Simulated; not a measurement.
# The substitutional impurity Ca_Zn in ZnS (F-43m) at charge +1

Aim: the structure, spin and electronic states of Ca_Zn in ZnS (F-43m) with charge +1. The model is a cell of 54 host atoms with 1 Zn taken out and 1 Ca put in.

Calculated with an electronic-structure code; plane-wave PAW DFT, r2SCAN; relaxation and single points of a defect supercell at fixed charge in a uniform background.

## 1. Set-up

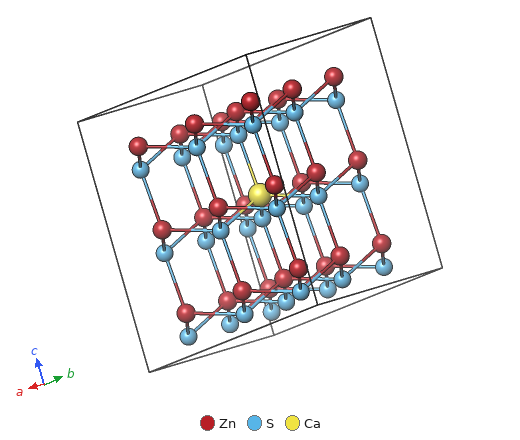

The starting structure, seen slightly off an axis (zinc red, sulfur blue, calcium yellow).

The cell holds 54 atoms: 26 Zn, 27 S and 1 Ca. Cell: a = 11.435 Å, b = 11.435 Å, c = 11.435 Å, α = 60.0°, β = 60.0°, γ = 60.0°. It derives from ZnS (space group F-43m). Nearest the centre at fractional (0.667, 0.333, 0.667): Ca47 at 0.00 Å, S22 at 2.33 Å, S40 at 2.33 Å, S24 at 2.33 Å, S28 at 2.33 Å, Zn43 at 3.81 Å, Zn35 at 3.81 Å, Zn11 at 3.81 Å. The cell carries charge +1.

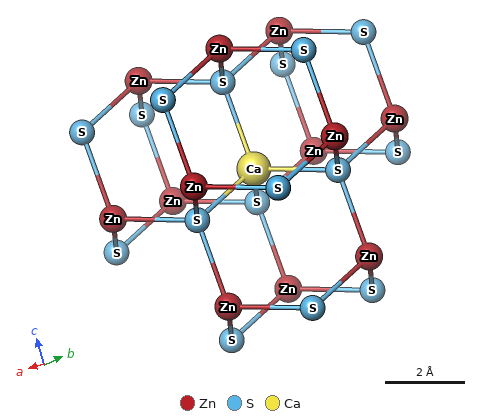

The atoms within 5 Å of the centre.

Screening for the image-charge correction: ε∞ = 6.09, ε0 = 9.21, computed on the host (DFPT, PBEsol, on the r2SCAN cell), and a cell off the functional's own equilibrium shifts the ionic part.

The cell's shortest repeat is 11.4 Å.

The run is spin-polarised, with the moment locked to 1 μB.

## 2. Relaxing the atoms, r2SCAN

Each atom starts 0.05 Å or so off its site in a random direction: a symmetric start keeps its symmetry, and would miss off-centre moves and Jahn–Teller distortions. Forces are taken at one point at (¼, ¼, ¼). The cell holds 1 electron fewer than the neutral one, with a uniform background that keeps it neutral on the whole. The electron count is odd, so at least one spin is unpaired; this run locks the moment at 1 μB.

qp1_M1.relax/input.yaml reads:

```yaml
crystal:
  lattice:
    - [0.0, 8.08548368, 8.08548368]
    - [8.08548368, 0.0, 8.08548368]
    - [8.08548368, 8.08548368, 0.0]
  atoms:
    - { symbol: Zn, position: [0.0, 0.0, 0.0] }
    - { symbol: S, position: [0.25, 0.25, 0.25] }
    - { symbol: Zn, position: [0.0, 0.0, 0.33333333] }
    - { symbol: S, position: [0.25, 0.25, 0.58333333] }
    - { symbol: Zn, position: [0.0, 0.0, 0.66666667] }
    - { symbol: S, position: [0.25, 0.25, 0.91666667] }
    - { symbol: Zn, position: [0.0, 0.33333333, 0.0] }
    - { symbol: S, position: [0.25, 0.58333333, 0.25] }
    - { symbol: Zn, position: [0.0, 0.33333333, 0.33333333] }
    - { symbol: S, position: [0.25, 0.58333333, 0.58333333] }
    - { symbol: Zn, position: [0.0, 0.33333333, 0.66666667] }
    - { symbol: S, position: [0.25, 0.58333333, 0.91666667] }
    - { symbol: Zn, position: [0.0, 0.66666667, 0.0] }
    - { symbol: S, position: [0.25, 0.91666667, 0.25] }
    - { symbol: Zn, position: [0.0, 0.66666667, 0.33333333] }
    - { symbol: S, position: [0.25, 0.91666667, 0.58333333] }
    - { symbol: Zn, position: [0.0, 0.66666667, 0.66666667] }
    - { symbol: S, position: [0.25, 0.91666667, 0.91666667] }
    - { symbol: Zn, position: [0.33333333, 0.0, 0.0] }
    - { symbol: S, position: [0.58333333, 0.25, 0.25] }
    - { symbol: Zn, position: [0.33333333, 0.0, 0.33333333] }
    - { symbol: S, position: [0.58333333, 0.25, 0.58333333] }
    - { symbol: Zn, position: [0.33333333, 0.0, 0.66666667] }
    - { symbol: S, position: [0.58333333, 0.25, 0.91666667] }
    - { symbol: Zn, position: [0.33333333, 0.33333333, 0.0] }
    - { symbol: S, position: [0.58333333, 0.58333333, 0.25] }
    - { symbol: Zn, position: [0.33333333, 0.33333333, 0.33333333] }
    - { symbol: S, position: [0.58333333, 0.58333333, 0.58333333] }
    - { symbol: Zn, position: [0.33333333, 0.33333333, 0.66666667] }
    - { symbol: S, position: [0.58333333, 0.58333333, 0.91666667] }
    - { symbol: Zn, position: [0.33333333, 0.66666667, 0.0] }
    - { symbol: S, position: [0.58333333, 0.91666667, 0.25] }
    - { symbol: Zn, position: [0.33333333, 0.66666667, 0.33333333] }
    - { symbol: S, position: [0.58333333, 0.91666667, 0.58333333] }
    - { symbol: Zn, position: [0.33333333, 0.66666667, 0.66666667] }
    - { symbol: S, position: [0.58333333, 0.91666667, 0.91666667] }
    - { symbol: Zn, position: [0.66666667, 0.0, 0.0] }
    - { symbol: S, position: [0.91666667, 0.25, 0.25] }
    - { symbol: Zn, position: [0.66666667, 0.0, 0.33333333] }
    - { symbol: S, position: [0.91666667, 0.25, 0.58333333] }
    - { symbol: Zn, position: [0.66666667, 0.0, 0.66666667] }
    - { symbol: S, position: [0.91666667, 0.25, 0.91666667] }
    - { symbol: Zn, position: [0.66666667, 0.33333333, 0.0] }
    - { symbol: S, position: [0.91666667, 0.58333333, 0.25] }
    - { symbol: Zn, position: [0.66666667, 0.33333333, 0.33333333] }
    - { symbol: S, position: [0.91666667, 0.58333333, 0.58333333] }
    - { symbol: Ca, position: [0.66666667, 0.33333333, 0.66666667] }
    - { symbol: S, position: [0.91666667, 0.58333333, 0.91666667] }
    - { symbol: Zn, position: [0.66666667, 0.66666667, 0.0] }
    - { symbol: S, position: [0.91666667, 0.91666667, 0.25] }
    - { symbol: Zn, position: [0.66666667, 0.66666667, 0.33333333] }
    - { symbol: S, position: [0.91666667, 0.91666667, 0.58333333] }
    - { symbol: Zn, position: [0.66666667, 0.66666667, 0.66666667] }
    - { symbol: S, position: [0.91666667, 0.91666667, 0.91666667] }
  host:
    repeats: [3, 3, 3]
    atoms:
      - { symbol: Zn, position: [0.0, 0.0, 0.0] }
      - { symbol: S, position: [0.75, 0.75, 0.75] }
total_charge: 1
basis:
  ecutwfc: 500
  xc_grid: 2
hamiltonian:
  xc: r2scan
  pseudopotentials: { kind: paw, paw: { folder: soft_1 } }
kpoints:
  mp_grid: { grid: [1, 1, 1], shift: [0.25, 0.25, 0.25] }
magnetization:
  spin_polarized: true
  initial_magnetization: 1
  spin_locking: { lock_magnetization: hard }
scf:
  occupations: { method: fixed }
  max_iter: 80
output:
  forces: true
  charged_corrections:
    epsilon: 6.09
    static_epsilon: 9.21
    defect_position: [0.666667, 0.333333, 0.666667]
relax:
  f_tol: 0.02
  max_steps: 80
  random_displacement: { amplitude: 0.05, seed: 2307 }
checkpoint:
  write: "../qp1_M1.relax.run"
  compress: false
  write_wavefunctions: true
  write_every: 100000
```

Launch:

```bash
$ dft run input.yaml --threads 4 --pin off --max-ram 15073MiB --backend cpu --events-out ev --progress --plain --runs-dir out
```

Numbers of over 12 decimals in the logs are rounded to 6 here.

What it wrote:

```text
[... repeated set-up lines and file paths are left out, and long positions are rounded to six places ...]
Warning: This run holds its total moment fixed (magnetization.spin_locking.lock_magnetization: hard) and mixes its density by anderson or broyden (scf.mixing.algorithm, typed or taken by auto). [...]
Engine: dft, aarch64-unknown-linux-gnu
Pseudopotentials: kind: paw
Pseudopotential: Zn, paw, valence charge 12, recommended cutoff 500 eV (meta_gga), soft_1/Zn.paw
Pseudopotential: S, paw, valence charge 6, recommended cutoff 500 eV (meta_gga), soft_1/S.paw
Pseudopotential: Ca, paw, valence charge 10, recommended cutoff 500 eV (meta_gga), soft_1/Ca.paw
Functional definition: r2SCAN
  parameter k0 = 0.174
  parameter k1 = 0.065
  parameter a1 = 4.9479
  exchange = r2scan_x(k0 = k0, k1 = k1, a1 = a1)
  correlation = r2scan_c
Crystal: 54 atoms, lattice volume = 1057.178 Å³
Basis set: ecut = 500 eV, 26813 PW (Γ), exchange–correlation on 180×180×180 points (8 copies of the dense FFT grid, shifted against one another)
Bands: 296, of which v1, the nominal top of the filled ones, is band 242 counted from 1 (241 counted from 0)
Symmetry: 1 space group operations
k-points: 1
Non-local potential: Zn, projectors of the file, l = 0: 2, l = 1: 2, l = 2: 3, l = 3: 1
Non-local potential: S, projectors of the file, l = 0: 2, l = 1: 2, l = 2: 1
Non-local potential: Ca, projectors of the file, l = 0: 3, l = 1: 2, l = 2: 2
PAW form: soft (Blöchl's): semilocal exchange-correlation on the pseudo side does not see the compensation charge
PAW frozen core: Zn, regenerated for the run's functional (the file was generated under x = pbe(κ = 0.804, μ = 0.219515), c = pbe(β = 0.066725))
PAW frozen core: S, regenerated for the run's functional (the file was generated under x = pbe(κ = 0.804, μ = 0.219515), c = pbe(β = 0.066725))
PAW frozen core: Ca, regenerated for the run's functional (the file was generated under x = pbe(κ = 0.804, μ = 0.219515), c = pbe(β = 0.066725))
PAW one-centre angular grid: Zn, 590 points (default); XC on 160 Gauss nodes
PAW one-centre angular grid: S, 302 points (default); XC on 160 Gauss nodes
PAW one-centre angular grid: Ca, 302 points (default); XC on 160 Gauss nodes
Initial density: superposition of atomic densities (chi_scale 0.1, normalization cell, long waves kept (reshape's long-wave potential 0.10 eV rms))
Starting moments: Σ|m| = 1 μB on 54 of 54 sites
Initial wavefunctions: pseudopotential atomic-orbital guess
Functional: x = r2scan, c = r2scan; τ floored in thin density (d = 2e-4 eV/Å³)
SCF iter   1: F=—  HF=-112809.215817 eV  |F-HF|=—  |Δ(HF+E_count)|=         —  Δρ=3.19e-2 (↑3.06e-2 ↓3.19e-2)  dr2=4.00e1  dr2_τ=1.93e-1  dr2_m=2.08e-2  M=1.000 μB ∫|m|=1.032 μB  β_m=1.20  ethr=3.10e-3  ⟨swp⟩=8.0  Hψ=2182  notcnv=0  defer=100
preconditioner: auto → Resta (q_TF=auto, 2.394 Å⁻¹)  ε∞=5.6  [insulator: Δε(μ)=0.024 eV  Ē_g=11.663 eV  n_scr=258 (ndim 8)  ℏωp=24.9 eV  f_vac=0.000  ε∞_Penn≈5.6]
spin=Collinear: Resta preconditioning applied to the charge; magnetization (m = ρ↑ − ρ↓) channel mixes plain (no charge-response kernel on spin).
SCF iter   2: F=—  HF=-112803.458367 eV  |F-HF|=—  |Δ(HF+E_count)|=    5.76e0  Δρ=1.76e-2 (↑1.76e-2 ↓1.71e-2)  dr2=1.40e1  dr2_τ=2.65e-2  dr2_m=1.35e-3  M=1.000 μB ∫|m|=1.209 μB  β_m=1.20  ethr=3.10e-3  ⟨swp⟩=4.0  Hψ=1157  notcnv=0  defer=104  κ⁻¹=1.0e0(r=1)
SCF iter   3: F=—  HF=-112801.673446 eV  |F-HF|=—  |Δ(HF+E_count)|=    1.78e0  Δρ=6.33e-3 (↑6.17e-3 ↓6.33e-3)  dr2=2.14e0  dr2_τ=5.45e-3  dr2_m=2.97e-3  M=1.000 μB ∫|m|=1.241 μB  β_m=1.20  ethr=2.90e-3  ⟨swp⟩=3.0  Hψ=1646  notcnv=0  defer=105  κ⁻¹=3.3e-2(r=2)
SCF iter   4: F=—  HF=-112801.475287 eV  |F-HF|=—  |Δ(HF+E_count)|=   1.98e-1  Δρ=3.20e-3 (↑2.88e-3 ↓3.20e-3)  dr2=4.05e-1  dr2_τ=2.78e-3  dr2_m=1.64e-3  M=1.000 μB ∫|m|=1.201 μB  β_m=1.20  ethr=4.44e-4  ⟨swp⟩=3.5  Hψ=1643  notcnv=0  defer=104  κ⁻¹=1.1e-2(r=3)
SCF iter   5: F=—  HF=-112801.525203 eV  |F-HF|=—  |Δ(HF+E_count)|=   4.99e-2  Δρ=1.70e-3 (↑1.70e-3 ↓1.59e-3)  dr2=1.30e-1  dr2_τ=7.18e-4  dr2_m=3.72e-4  M=1.000 μB ∫|m|=1.198 μB  β_m=1.20  ethr=8.38e-5  ⟨swp⟩=3.5  Hψ=977  notcnv=0  defer=105  κ⁻¹=2.5e-3(r=4)
SCF iter   6: F=—  HF=-112801.531584 eV  |F-HF|=—  |Δ(HF+E_count)|=   6.38e-3  Δρ=7.61e-4 (↑6.15e-4 ↓7.61e-4)  dr2=1.86e-2  dr2_τ=1.10e-4  dr2_m=2.59e-4  M=1.000 μB ∫|m|=1.200 μB  β_m=1.20  ethr=2.69e-5  ⟨swp⟩=3.0  Hψ=980  notcnv=0  defer=105  κ⁻¹=5.6e-4(r=5)
SCF iter   7: F=—  HF=-112801.531936 eV  |F-HF|=—  |Δ(HF+E_count)|=   3.53e-4  Δρ=5.58e-4 (↑5.58e-4 ↓5.19e-4)  dr2=8.96e-3  dr2_τ=4.23e-5  dr2_m=2.09e-5  M=1.000 μB ∫|m|=1.198 μB  β_m=1.20  ethr=3.85e-6  ⟨swp⟩=2.0  Hψ=511  notcnv=0  defer=105  κ⁻¹=1.0e-4(r=6)
SCF iter   8: F=—  HF=-112801.533585 eV  |F-HF|=—  |Δ(HF+E_count)|=   1.65e-3  Δρ=2.05e-4 (↑1.72e-4 ↓2.05e-4)  dr2=1.23e-3  dr2_τ=7.55e-6  dr2_m=2.10e-5  M=1.000 μB ∫|m|=1.199 μB  β_m=1.20  ethr=1.86e-6  ⟨swp⟩=2.0  Hψ=1079  notcnv=0  defer=105  κ⁻¹=1.5e-5(r=7)
SCF iter   9: F=—  HF=-112801.534231 eV  |F-HF|=—  |Δ(HF+E_count)|=   6.46e-4  Δρ=1.67e-4 (↑1.33e-4 ↓1.67e-4)  dr2=7.17e-4  dr2_τ=3.62e-6  dr2_m=7.50e-6  M=1.000 μB ∫|m|=1.200 μB  β_m=1.20  ethr=2.55e-7  ⟨swp⟩=2.0  Hψ=940  notcnv=0  defer=105  κ⁻¹=4.4e-6(r=8)
SCF iter  10: F=—  HF=-112801.534553 eV  |F-HF|=—  |Δ(HF+E_count)|=   3.22e-4  Δρ=8.21e-5 (↑8.16e-5 ↓8.21e-5)  dr2=2.48e-4  dr2_τ=4.50e-7  dr2_m=4.55e-7  M=1.000 μB ∫|m|=1.201 μB  β_m=1.20  ethr=1.48e-7  ⟨swp⟩=2.0  Hψ=972  notcnv=0  defer=105  κ⁻¹=2.2e-6(r=8)
SCF iter  11: F=—  HF=-112801.534511 eV  |F-HF|=—  |Δ(HF+E_count)|=   4.22e-5  Δρ=3.42e-5 (↑3.42e-5 ↓3.06e-5)  dr2=2.11e-5  dr2_τ=2.58e-7  dr2_m=6.00e-6  M=1.000 μB ∫|m|=1.200 μB  β_m=1.20  ethr=5.14e-8  ⟨swp⟩=2.5  Hψ=967  notcnv=0  defer=105  κ⁻¹=5.8e-6(r=8)
SCF iter  12: F=—  HF=-112801.534533 eV  |F-HF|=—  |Δ(HF+E_count)|=   2.23e-5  Δρ=5.45e-5 (↑1.38e-5 ↓5.45e-5)  dr2=2.58e-5  dr2_τ=1.53e-7  dr2_m=6.68e-6  M=1.000 μB ∫|m|=1.200 μB  β_m=1.20  ethr=2.07e-9  ⟨swp⟩=4.0  Hψ=2024  notcnv=0  κ⁻¹=1.8e-5(r=8)
SCF iter  13: F=—  HF=-112801.534546 eV  |F-HF|=—  |Δ(HF+E_count)|=   1.25e-5  Δρ=4.61e-5 (↑1.45e-5 ↓4.61e-5)  dr2=2.28e-5  dr2_τ=1.10e-7  dr2_m=4.24e-6  M=1.000 μB ∫|m|=1.200 μB  β_m=1.20  ethr=4.37e-9  ⟨swp⟩=2.0  Hψ=944  notcnv=0  defer=105  κ⁻¹=3.8e-6(r=8)
SCF iter  14: F=—  HF=-112801.534555 eV  |F-HF|=—  |Δ(HF+E_count)|=   9.17e-6  Δρ=3.68e-5 (↑1.45e-5 ↓3.68e-5)  dr2=1.78e-5  dr2_τ=6.42e-8  dr2_m=2.23e-6  M=1.000 μB ∫|m|=1.200 μB  β_m=1.20  ethr=4.37e-9  ⟨swp⟩=2.0  Hψ=966  notcnv=0  defer=105  κ⁻¹=4.1e-5(r=8)
[...]
SCF iter   5: F=—  HF=-112803.858284 eV  |F-HF|=—  |Δ(HF+E_count)|=   5.02e-7  Δρ=2.04e-5 (↑1.28e-5 ↓2.04e-5)  dr2=8.16e-6  dr2_τ=2.49e-8  dr2_m=2.11e-7  M=1.000 μB ∫|m|=1.202 μB  β_m=1.20  ethr=2.31e-9  ⟨swp⟩=1.5  Hψ=734  notcnv=0  defer=99  κ⁻¹=2.9e-4(r=4)
SCF iter   6: F=—  HF=-112803.858281 eV  |F-HF|=—  |Δ(HF+E_count)|=   3.66e-6  Δρ=6.08e-6 (↑4.86e-6 ↓6.08e-6)  dr2=2.45e-7  dr2_τ=4.99e-9  dr2_m=2.31e-7  M=1.000 μB ∫|m|=1.202 μB  β_m=1.20  ethr=1.69e-9  ⟨swp⟩=3.0  Hψ=1244  notcnv=0  defer=99  κ⁻¹=2.0e-4(r=5)
SCF iter   7: F=—  HF=-112803.858282 eV  |F-HF|=—  |Δ(HF+E_count)|=   1.65e-6  Δρ=6.10e-6 (↑2.22e-6 ↓6.10e-6)  dr2=2.32e-7  dr2_τ=2.31e-9  dr2_m=1.18e-7  M=1.000 μB ∫|m|=1.202 μB  β_m=1.20  ethr=5.08e-11  ⟨swp⟩=3.0  Hψ=1454  notcnv=0  defer=99  κ⁻¹=9.8e-5(r=6)
SCF iter   8: F=—  HF=-112803.858283 eV  |F-HF|=—  |Δ(HF+E_count)|=   7.02e-7  Δρ=4.59e-6 (↑1.47e-6 ↓4.59e-6)  dr2=2.02e-7  dr2_τ=1.69e-9  dr2_m=4.21e-8  M=1.000 μB ∫|m|=1.202 μB  β_m=1.20  ethr=4.79e-11  ⟨swp⟩=3.0  Hψ=1446  notcnv=0  defer=99  κ⁻¹=9.7e-5(r=7)
SCF iter   9: F=—  HF=-112803.858283 eV  |F-HF|=—  |Δ(HF+E_count)|=   1.88e-7  Δρ=1.05e-6 (↑6.30e-7 ↓1.05e-6)  dr2=2.57e-8  dr2_τ=2.29e-10  dr2_m=1.88e-9  M=1.000 μB ∫|m|=1.202 μB  β_m=1.20  ethr=2.07e-11  ⟨swp⟩=2.0  Hψ=2240  notcnv=0  κ⁻¹=7.7e-5(r=8)
SCF iter  10: F=-112803.858283 eV  HF=-112803.858283 eV  |F-HF|=6.27e-9  |Δ(HF+E_count)|=   8.86e-9  Δρ=4.03e-7 (↑4.02e-7 ↓4.03e-7)  dr2=7.42e-9  dr2_τ=4.47e-11  dr2_m=1.52e-10  M=1.000 μB ∫|m|=1.202 μB  ethr=5.33e-12  ⟨swp⟩=4.0  Hψ=1650  notcnv=0
SCF 9 converged in 10 iterations: F = -112803.858283 eV  dr2 = 7.42e-9
relax step   9: F+E_penalty+E_count = -112803.85828332 eV  Δ(F+E_penalty+E_count) = -6.873e-6 eV  max|allowed force component| = 1.785e-3 eV/Å  Δτ_max = 0.0017 Å  (10 SCF iters, accepted)
NSCF: frozen V_eff on 1 k-points
the band table was solved once a step of the walk had ended and its energy, with any forces and stress, was formed, with the checks that follow a solve (2666 applications of the Hamiltonian). They found nothing against the state; [...]
iter 1 solved again at ethr=1.53e-12 eV; its pass at ethr=3.10e-3 eV (dr2=7.39e-9 eV) is discarded
SCF iter   1: F=—  HF=-112803.858283 eV  |F-HF|=—  |Δ(HF+E_count)|=         —  Δρ=4.02e-7 (↑4.02e-7 ↓4.02e-7)  dr2=7.39e-9  dr2_τ=4.47e-11  dr2_m=1.47e-10  M=1.000 μB ∫|m|=1.202 μB  β_m=1.20  ethr=1.53e-12  ⟨swp⟩=2.0  Hψ=2131  notcnv=0
SCF iter   2: F=-112803.858283 eV  HF=-112803.858283 eV  |F-HF|=8.73e-10  |Δ(HF+E_count)|=   3.55e-9  Δρ=3.50e-7 (↑2.92e-7 ↓3.50e-7)  dr2=4.55e-9  dr2_τ=2.76e-11  dr2_m=1.08e-10  M=1.000 μB ∫|m|=1.202 μB  ethr=1.53e-12  ⟨swp⟩=2.0  Hψ=1083  notcnv=0
SCF 10 converged in 2 iterations: F = -112803.858283 eV  dr2 = 4.55e-9
NSCF: frozen V_eff on 1 k-points
the band table was solved once a step of the walk had ended and its energy, with any forces and stress, was formed, with the checks that follow a solve (1797 applications of the Hamiltonian). They found nothing against the state; [...]
SCF converged after 2 iterations
Stability not checked: this state was not tested for a lower state beside it, because the mixer in use, unlike msr1, does not test its closes by its own steps (another_mixer; see scf.mixing.algorithm and scf.lower_state_search)
Magnetization: 1.0000 μB (242.0000 up, 241.0000 down)
Absolute magnetization: 1.2068 μB (∫|ρ↑−ρ↓|, with the PAW one-centre terms)
Spin contamination: 0.0007 ħ² per cell (⟨S²⟩ above its minimum at these occupations)
Per-site moments (μB) at R_I (Å): [(0.00419747, 0.959205), (0.027186, 0.949211), (0.00396588, 0.959219), [... 51 left out ...]
Free energy (F): -112803.858283 eV
Harris-Foulkes:  -112803.858283 eV  (|F-HF|=8.73e-10)
Internal energy: -112803.858283 eV  (E = F + TS)
E sigma→0 (E₀):  -112803.858283 eV
Fermi energy:    5.629418 (↑ 5.613498, ↓ 5.629418) eV
--- Per-component energies (eV) ---
  E_band       = -157.713666
  E_kinetic    = 6915.702284
  E_local      = -60052.015465  (includes V_loc(G=0)·N_el)
  E_nonlocal   = 22495.527149
  E_hartree    = 22944.297707
  E_xc         = -4211.226609
  E_vxc        = -3917.496055  (∫ρ·V_xc dr)
  E_paw        = -67351.429645  (= ΣΔE_a)
  E_vpaw       = -11679.964508  (= ΣTr[D̂ρ^β])
  E_aug_tail   = 0.001799  (compensation charges beyond the density's cutoff)
  E_vtau       = 191.935786  (kinetic-family band-sum trace: ∫τ·v_τ [+ j·A + Jᵃ·Aᵃ] dr)
  E_ewald      = -33536.783097
  E_core_change = -7.932405  (= ΣΔE_core)
  E_smearing   = -0.000000  (= −TS)
  E_closure    = -0.000000  (closes the sum)
  E_deformation_potential = 12.103726  (in the stress; not in F)
  Σ components = -112803.858283   (vs F -112803.858283, Δ=0.00e0)
--- Forces (eV/Å), atoms counted from 1 ---
  atom   1  Zn    -0.00032911     0.00048643    -0.00091022
  atom   2  S      0.00064676    -0.00101840     0.00007853
  [... 8 atoms left out ...]
  atom  11  Zn    -0.00037755     0.00173994    -0.00082670
  [... 10 atoms left out ...]
  atom  22  S      0.00047043    -0.00035095     0.00098857
  [... 1 atom left out ...]
  atom  24  S     -0.00002259    -0.00069306     0.00052442
  atom  25  Zn    -0.00043542     0.00175179    -0.00106149
  [... 2 atoms left out ...]
  atom  28  S      0.00016201    -0.00124951     0.00072783
  [... 6 atoms left out ...]
  atom  35  Zn    -0.00044965     0.00094360    -0.00086858
  [... 4 atoms left out ...]
  atom  40  S     -0.00037579    -0.00052896     0.00068251
  [... 2 atoms left out ...]
  atom  43  Zn    -0.00043882     0.00141639    -0.00099483
  [... 3 atoms left out ...]
  atom  47  Ca    -0.00010077     0.00093477    -0.00000441
  [... 5 atoms left out ...]
  atom  53  Zn    -0.00021288     0.00149887    -0.00075778
  [... 1 atom left out ...]
  max |Σ_I F_I| component: 2.34e-3 eV/Å
--- Charged-cell corrections in eV (Makov–Payne, q = +1.000 e, ε = 9.210) ---
  F (periodic)     = -112803.858283  (uncorrected; the corrections below are reported, never added to it)
  E_corr1          = +0.221642  (monopole, q²α_M/2εL)
  F Makov-Payne    = -112803.636641  (F + E_corr1; no measured alignment; for a localised charge, not one spread in a band: unchecked)
  no potential alignment in this run, which stands beside a crystal: run the host's input off dft write-host-input, and read the two finished runs by dft place-levels (neither reads a slab, a wire or a sheet, whose cell leaves a vacuum)
--- Band table (eV) ---
  k-point 0 ↑: bands = ["-35.0033", "-15.2515", "-15.2450", "-15.2424", [... 288 left out ...] "12.8671", "12.8745", "12.9643", "12.9724"]
  k-point 0 ↓: bands = ["-34.9979", "-15.2459", "-15.2383", "-15.2352", [... 288 left out ...] "12.8873", "12.8887", "12.9770", "12.9852"]
--- Relaxed structure (9 steps of the walk, 9 accepted, 0 SCFs on fresh bases) ---
  F+E_penalty+E_count = -112803.85828332 eV   max|allowed force component| = 1.785e-3 eV/Å
  atoms:
    - { symbol: Zn, position: [0.000458, -0.000544, -0.000665] }
    - { symbol: S, position: [0.250207, 0.249939, 0.251672] }
    [... 8 atoms left out ...]
    - { symbol: Zn, position: [0.005289, 0.333172, 0.665991] }
    [... 10 atoms left out ...]
    - { symbol: S, position: [0.576299, 0.242813, 0.576251] }
    [... 1 atom left out ...]
    - { symbol: S, position: [0.572727, 0.238192, 0.950140] }
    - { symbol: Zn, position: [0.328251, 0.332755, 0.004615] }
    [... 2 atoms left out ...]
    - { symbol: S, position: [0.573433, 0.615314, 0.571924] }
    [... 6 atoms left out ...]
    - { symbol: Zn, position: [0.328801, 0.671221, 0.665682] }
    [... 4 atoms left out ...]
    - { symbol: S, position: [0.945045, 0.240814, 0.573820] }
    [... 2 atoms left out ...]
    - { symbol: Zn, position: [0.667394, 0.332611, 0.005414] }
    [... 3 atoms left out ...]
    - { symbol: Ca, position: [0.666994, 0.337003, 0.671602] }
    [... 5 atoms left out ...]
    - { symbol: Zn, position: [0.667544, 0.672001, 0.665603] }
    [... 1 atom left out ...]
```

It took 13 min on 4 threads of Arm Neoverse V1, shared host; peak memory 4.9 GiB; 53 min of CPU time.

(Part 1 of 2 ends here.)

[Logs are printed without paths, hosts, clocks, repeated set-up lines and the standing remarks that a program may print on its own settings, such as how far it seeks lower states.]

[Hosts, paths, dates, database ids (printed as entryN), source tags and the programs' standing remarks are cut or masked in the printed files.]

[A defect's name tells the site on which it was built; relaxed atoms can leave that site.]

[For some hosts the program warned that the k-mesh of the response run may be too coarse for force constants and the static dielectric constant; such warnings are not shown here.]
